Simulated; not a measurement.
# CHSi (doublet): wave-function methods side by side at distance Si1–C2 = 3.157 Å, 6-31G

Aim: climb from Hartree-Fock through coupled cluster and multireference methods for CHSi (doublet) at one geometry and basis, and see what each rung misses.

Program: an electronic-structure code, Gaussian basis. Level of theory: 6-31G, core rule «outside noble gas», up to 6 orbitals frozen. These are calculated values, not measurements.

Plan: UHF; CCSD(T) on ROHF; CCSD(T) on UHF; BCCD(T) on ROHF; CISD; CCSDT(Q) on ROHF; CCSDT(Q) on UHF; CISDTQ; CCSDTQ on ROHF; CASSCF and MRCISD+Q, 3 electrons in 3 orbitals; CASSCF and NEVPT2, 3 electrons in 3 orbitals; CASSCF and MRCISD+Q, 9 electrons in 9 orbitals; CASSCF and NEVPT2, 9 electrons in 9 orbitals; Full CI.

33 further runs of the same task are left out: 8 for a known fault of the program, 23 that didn't finish, 2 set aside as unsound or not needed.

### Step 1. What is computed

The geometry derives from a PBE0/def2-TZVP stationary point (not a proven minimum). One bond is set to the value named and the two fragments are kept rigid.

3 atoms, charge 0, spin multiplicity 2.

Atoms are counted from 1 here; the program's logs count them from 0.

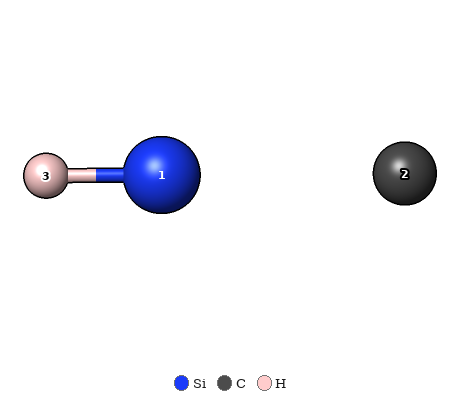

The structure; silicon blue, carbon dark grey, hydrogen pink; atoms are numbered from 1 in the order of the file.

Geometry (Å):

```xyz
3
charge 0, multiplicity 2
Si    0.0000    0.0000    0.5525
C     0.0000    0.0000   -2.6045
H     0.0000    0.0000    2.0520
```

In the tables R marks a restricted open-shell determinant and U an unrestricted one; 'pair' is the active space of 3 electrons in 3 orbitals; 'valence' is the active space of 9 electrons in 9 orbitals; energies count from the table's Hartree-Fock row.

### Step 2. UHF

File in.yaml:

```yaml
crystal:
  periodic: [false, false, false]
  atoms:
    - {symbol: Si, position_ang: [0.000000, 0.000000, 0.552489]}
    - {symbol: C, position_ang: [0.000000, 0.000000, -2.604511]}
    - {symbol: H, position_ang: [0.000000, 0.000000, 2.052022]}
basis:
  gaussian: {orbitals: 6-31G}
magnetization: {spin_polarized: true, initial_magnetization: 1}
hamiltonian: {xc: hf}
output: {orbitals: {seedname: orbitals}}
```

Started as:

```bash
$ dft run in.yaml --threads 1 --pin off --events-out ev --progress --plain --max-ram 2393MiB
```

Log (excerpt; [...] marks lines left out):

```text
Functional definition: HF
  name "HF"
  cite "Fock, Z. Phys. 61, 126 (1930) doi:10.1007/BF01340294"
  parent pbe
[...]
299 factors; integrals over basis functions are off by at most 2.0e-4 eV
[...]
mean field -8900.06545068 eV, -327.0713726313 hartree, gradient 1.2e-5 eV, S^2 1.752695; 11 other end points of the search recorded, 0 dependent functions left out
reference -8900.06545068 eV, -327.0713726313 hartree; 11, 10 occupied and 13, 14 virtual orbitals, 299 factors
Total energy: -8900.06545068 eV, -327.0713726313 hartree
```

Wall time 0.61 s (1 thread of Arm Neoverse V1, shared host).

From the report: ⟨S²⟩ of the determinant 1.753 (pure doublet: 0.75). The determinant is far from a pure spin state, so its energy mixes those of several spin states (harmless only where they are near-degenerate, as at dissociation).

### Step 3. CCSD(T) on ROHF

Edit in.yaml of step 2 so:

```diff
@@ -8,4 +8,4 @@
   gaussian: {orbitals: 6-31G}
-magnetization: {spin_polarized: true, initial_magnetization: 1}
-hamiltonian: {xc: hf}
-output: {orbitals: {seedname: orbitals}}
+magnetization: {spin_polarized: false, initial_magnetization: 1}
+correlation: {method: ccsd_t, electrons: outside_noble_gas}
+output: {forces: true}
```

Same command.

Log (excerpt; [...] marks lines left out):

```text
Functional definition: HF
  name "HF"
  cite "Fock, Z. Phys. 61, 126 (1930) doi:10.1007/BF01340294"
  parent pbe
[...]
299 factors; integrals over basis functions are off by at most 2.0e-4 eV
[...]
mean field -8897.65488844 eV, -326.9827861030 hartree, gradient 1.8e-6 eV, S^2 0.750000; 24 other end points of the search recorded, 0 dependent functions left out
[...]
determinant -8897.65488844 eV, -326.9827861030 hartree, with singles and doubles -8900.62790766 eV, -327.0920425441 hartree
[...]
WARN: the results are in doubt because among natural orbitals the method converges to other amplitudes
[...]
Total energy: -8902.38381830 eV, -327.1565710701 hartree
Atom 0 at     0.000000     0.000000     0.552489 Å, force     0.000000    -0.000000    -1.471752 eV/Å
Atom 1 at     0.000000     0.000000    -2.604511 Å, force    -0.000000     0.000000     0.267073 eV/Å
Atom 2 at     0.000000     0.000000     2.052022 Å, force    -0.000000     0.000000     1.204679 eV/Å
Dipole moment:    -0.000000     0.000000     0.257155 e Å
In doubt: among natural orbitals the method converges to other amplitudes
```

It took 4.8 s on 1 thread of Arm Neoverse V1, shared host.

From the report: correlation -6.0207 eV; T1 0.262; largest double amplitude 0.18. The program marks this result as in doubt; its last lines say why.

### Step 4. CCSD(T) on UHF

Edit in.yaml of step 3 so:

```diff
@@ -8,3 +8,3 @@
   gaussian: {orbitals: 6-31G}
-magnetization: {spin_polarized: false, initial_magnetization: 1}
+magnetization: {spin_polarized: true, initial_magnetization: 1}
 correlation: {method: ccsd_t, electrons: outside_noble_gas}
```

Launched as before.

Log (excerpt; [...] marks lines left out):

```text
Functional definition: HF
  name "HF"
  cite "Fock, Z. Phys. 61, 126 (1930) doi:10.1007/BF01340294"
  parent pbe
[...]
299 factors; integrals over basis functions are off by at most 2.0e-4 eV
[...]
mean field -8900.06545068 eV, -327.0713726313 hartree, gradient 7.3e-6 eV, S^2 1.752695; 41 other end points of the search recorded, 0 dependent functions left out
[...]
perturbative correction -0.02923341 eV, -0.0010743082 hartree
[...]
Total energy: -8902.37139991 eV, -327.1561147027 hartree
Atom 0 at     0.000000     0.000000     0.552489 Å, force     0.000000    -0.000000    -1.443396 eV/Å
Atom 1 at     0.000000     0.000000    -2.604511 Å, force     0.000000    -0.000000     0.241970 eV/Å
Atom 2 at     0.000000     0.000000     2.052022 Å, force    -0.000000     0.000000     1.201427 eV/Å
Dipole moment:    -0.000000     0.000000     0.253018 e Å
```

It took 4.8 s on 1 thread of Arm Neoverse V1, shared host.

From the report: ⟨S²⟩ of the determinant 1.753 (pure doublet: 0.75); correlation -2.3059 eV; T1 0.014; largest double amplitude 0.11. The determinant is far from a pure spin state, so its energy mixes those of several spin states (harmless only where they are near-degenerate, as at dissociation).

### Step 5. BCCD(T) on ROHF

Edit in.yaml of step 4 so:

```diff
@@ -8,4 +8,3 @@
   gaussian: {orbitals: 6-31G}
-magnetization: {spin_polarized: true, initial_magnetization: 1}
-correlation: {method: ccsd_t, electrons: outside_noble_gas}
-output: {forces: true}
+magnetization: {spin_polarized: false, initial_magnetization: 1}
+correlation: {method: bccd_t, electrons: outside_noble_gas}
```

Same command.

Log (excerpt; [...] marks lines left out):

```text
Functional definition: HF
  name "HF"
  cite "Fock, Z. Phys. 61, 126 (1930) doi:10.1007/BF01340294"
  parent pbe
[...]
299 factors; integrals over basis functions are off by at most 2.0e-4 eV
[...]
mean field -8897.65488844 eV, -326.9827861030 hartree, gradient 1.8e-6 eV, S^2 0.750000; 24 other end points of the search recorded, 0 dependent functions left out
[...]
determinant -8897.65488844 eV, -326.9827861030 hartree, with singles and doubles -8900.62790766 eV, -327.0920425441 hartree
[...]
reference -8896.36312480 eV, -326.9353146650 hartree; 5, 4 occupied and 13, 14 virtual orbitals, 299 factors
second order -3.80154064 eV of doubles, -0.02096816 eV of singles
cycle   1  -6.13399569 eV  change   -2.0e-1 eV  update   6.2e-2
[...]
cycle  26  -5.97704250 eV  change    5.6e-6 eV  update   2.8e-6
perturbative correction -0.03075177 eV, -0.0011301065 hartree
WARN: these amplitudes may be one of several solutions (largest doubles amplitude 0.11, level shift 6.24 eV)
Total energy: -8902.37091907 eV, -327.1560970319 hartree
```

It took 5 s on 1 thread of Arm Neoverse V1, shared host.

From the report: correlation -6.0078 eV; largest double amplitude 0.11. The report flags that the cluster equations may have other roots.

### Step 6. CISD

Edit in.yaml of step 5 so:

```diff
@@ -9,2 +9,2 @@
 magnetization: {spin_polarized: false, initial_magnetization: 1}
-correlation: {method: bccd_t, electrons: outside_noble_gas}
+correlation: {active_space: {ras: {orbitals: [4, 1, 13], electrons: 9, max_holes: 2, max_particles: 2}, fixed_orbitals: true}}
```

The command is unchanged.

Log (excerpt; [...] marks lines left out):

```text
Functional definition: HF
  name "HF"
  cite "Fock, Z. Phys. 61, 126 (1930) doi:10.1007/BF01340294"
  parent pbe
[...]
299 factors; integrals over basis functions are off by at most 2.0e-4 eV
[...]
mean field -8897.65488844 eV, -326.9827861030 hartree, gradient 1.4e-6 eV, S^2 0.750000; 18 other end points of the search recorded, 0 dependent functions left out
reference -8897.65488844 eV, -326.9827861030 hartree; 11, 10 occupied and 13, 14 virtual orbitals, 299 factors
state -8900.44980388 eV, -327.0854973511 hartree
Total energy: -8900.44980388 eV, -327.0854973511 hartree
```

Wall time 1.4 s (1 thread of Arm Neoverse V1, shared host).

From the report: 2,264 determinants.

### Step 7. CCSDT(Q) on ROHF

Edit in.yaml of step 6 so:

```diff
@@ -9,2 +9,2 @@
 magnetization: {spin_polarized: false, initial_magnetization: 1}
-correlation: {active_space: {ras: {orbitals: [4, 1, 13], electrons: 9, max_holes: 2, max_particles: 2}, fixed_orbitals: true}}
+correlation: {method: ccsdt_q, electrons: outside_noble_gas}
```

Launched as before.

Log (excerpt; [...] marks lines left out):

```text
Functional definition: HF
  name "HF"
  cite "Fock, Z. Phys. 61, 126 (1930) doi:10.1007/BF01340294"
  parent pbe
[...]
497 factors; integrals over basis functions are off by at most 7.6e-8 eV
[...]
mean field -8897.65495233 eV, -326.9827884509 hartree, gradient 2.9e-6 eV, S^2 0.750000; 24 other end points of the search recorded, 0 dependent functions left out
[...]
determinant -8897.65495233 eV, -326.9827884509 hartree, with singles and doubles -8900.62797095 eV, -327.0920448700 hartree
[...]
reference -8896.36315027 eV, -326.9353156009 hartree; 5, 4 occupied and 13, 14 virtual orbitals, 497 factors
second order -3.80160689 eV of doubles, -0.02096766 eV of singles
cycle   1  -5.93880775 eV  change    3.9e-6 eV  update   2.4e-2
[...]
cycle  79  -6.03691861 eV  change    2.5e-7 eV  update   2.6e-7
perturbative correction -0.01172894 eV, -0.0004310304 hartree
WARN: these amplitudes may be one of several solutions (largest doubles amplitude 0.71, level shift 6.24 eV)
Total energy: -8902.41179781 eV, -327.1575992982 hartree
```

Wall time 14 s (1 thread of Arm Neoverse V1, shared host).

From the report: correlation -6.0486 eV; T1 0.102; largest double amplitude 0.71. The report flags that the cluster equations may have other roots.

### Step 8. CCSDT(Q) on UHF

Edit in.yaml of step 7 so:

```diff
@@ -8,3 +8,3 @@
   gaussian: {orbitals: 6-31G}
-magnetization: {spin_polarized: false, initial_magnetization: 1}
+magnetization: {spin_polarized: true, initial_magnetization: 1}
 correlation: {method: ccsdt_q, electrons: outside_noble_gas}
```

The command is unchanged.

Log (excerpt; [...] marks lines left out):

```text
Functional definition: HF
  name "HF"
  cite "Fock, Z. Phys. 61, 126 (1930) doi:10.1007/BF01340294"
  parent pbe
[...]
497 factors; integrals over basis functions are off by at most 7.6e-8 eV
[...]
mean field -8900.06549838 eV, -327.0713743844 hartree, gradient 4.9e-6 eV, S^2 1.752695; 41 other end points of the search recorded, 0 dependent functions left out
[...]
reference -8900.06549838 eV, -327.0713743844 hartree; 5, 4 occupied and 13, 14 virtual orbitals, 497 factors
second order -1.49468544 eV of doubles, -0.00000000 eV of singles
cycle   1  -1.96010996 eV  change   -4.7e-1 eV  update   6.8e-2
[...]
cycle  16  -2.33661656 eV  change   -2.1e-7 eV  update   1.5e-7
perturbative correction -0.00471057 eV, -0.0001731103 hartree
Total energy: -8902.40682551 eV, -327.1574165693 hartree
```

It took 14 s on 1 thread of Arm Neoverse V1, shared host.

From the report: ⟨S²⟩ of the determinant 1.753 (pure doublet: 0.75); correlation -2.3413 eV; T1 0.024; largest double amplitude 0.36. The determinant is far from a pure spin state, so its energy mixes those of several spin states (harmless only where they are near-degenerate, as at dissociation).

### Step 9. CISDTQ

Edit in.yaml of step 8 so:

```diff
@@ -8,3 +8,3 @@
   gaussian: {orbitals: 6-31G}
-magnetization: {spin_polarized: true, initial_magnetization: 1}
-correlation: {method: ccsdt_q, electrons: outside_noble_gas}
+magnetization: {spin_polarized: false, initial_magnetization: 1}
+correlation: {active_space: {ras: {orbitals: [4, 1, 13], electrons: 9, max_holes: 4, max_particles: 4}, fixed_orbitals: true}}
```

Same command.

Log (excerpt; [...] marks lines left out):

```text
Functional definition: HF
  name "HF"
  cite "Fock, Z. Phys. 61, 126 (1930) doi:10.1007/BF01340294"
  parent pbe
[...]
299 factors; integrals over basis functions are off by at most 2.0e-4 eV
[...]
mean field -8897.65488844 eV, -326.9827861030 hartree, gradient 1.4e-6 eV, S^2 0.750000; 18 other end points of the search recorded, 0 dependent functions left out
reference -8897.65488844 eV, -326.9827861030 hartree; 11, 10 occupied and 13, 14 virtual orbitals, 299 factors
state -8902.32669977 eV, -327.1544720028 hartree
Total energy: -8902.32669977 eV, -327.1544720028 hartree
```

It took 18 s on 1 thread of Arm Neoverse V1, shared host.

From the report: 252,359 determinants.

### Step 10. CCSDTQ on ROHF

Edit in.yaml of step 9 so:

```diff
@@ -9,2 +9,2 @@
 magnetization: {spin_polarized: false, initial_magnetization: 1}
-correlation: {active_space: {ras: {orbitals: [4, 1, 13], electrons: 9, max_holes: 4, max_particles: 4}, fixed_orbitals: true}}
+correlation: {method: ccsdtq, electrons: outside_noble_gas}
```

Launched as before.

Log (excerpt; [...] marks lines left out):

```text
Functional definition: HF
  name "HF"
  cite "Fock, Z. Phys. 61, 126 (1930) doi:10.1007/BF01340294"
  parent pbe
[...]
497 factors; integrals over basis functions are off by at most 7.6e-8 eV
[...]
mean field -8897.65495233 eV, -326.9827884509 hartree, gradient 2.9e-6 eV, S^2 0.750000; 24 other end points of the search recorded, 0 dependent functions left out
[...]
determinant -8897.65495233 eV, -326.9827884509 hartree, with singles and doubles -8900.62797095 eV, -327.0920448700 hartree
[...]
reference -8896.36315027 eV, -326.9353156009 hartree; 5, 4 occupied and 13, 14 virtual orbitals, 497 factors
second order -3.80160689 eV of doubles, -0.02096766 eV of singles
cycle   1  -5.93880775 eV  change    3.9e-6 eV  update   2.5e-2
[...]
cycle  92  -6.04634509 eV  change    3.7e-7 eV  update   4.6e-7
WARN: these amplitudes may be one of several solutions (largest doubles amplitude 0.71, level shift 6.24 eV)
Total energy: -8902.40949536 eV, -327.1575146848 hartree
```

Wall time 2.5 min (1 thread of Arm Neoverse V1, shared host); peak memory 0.43 GiB.

From the report: correlation -6.0463 eV; T1 0.101; largest double amplitude 0.71. The report flags that the cluster equations may have other roots.

(Part 1 of 3 ends here.)
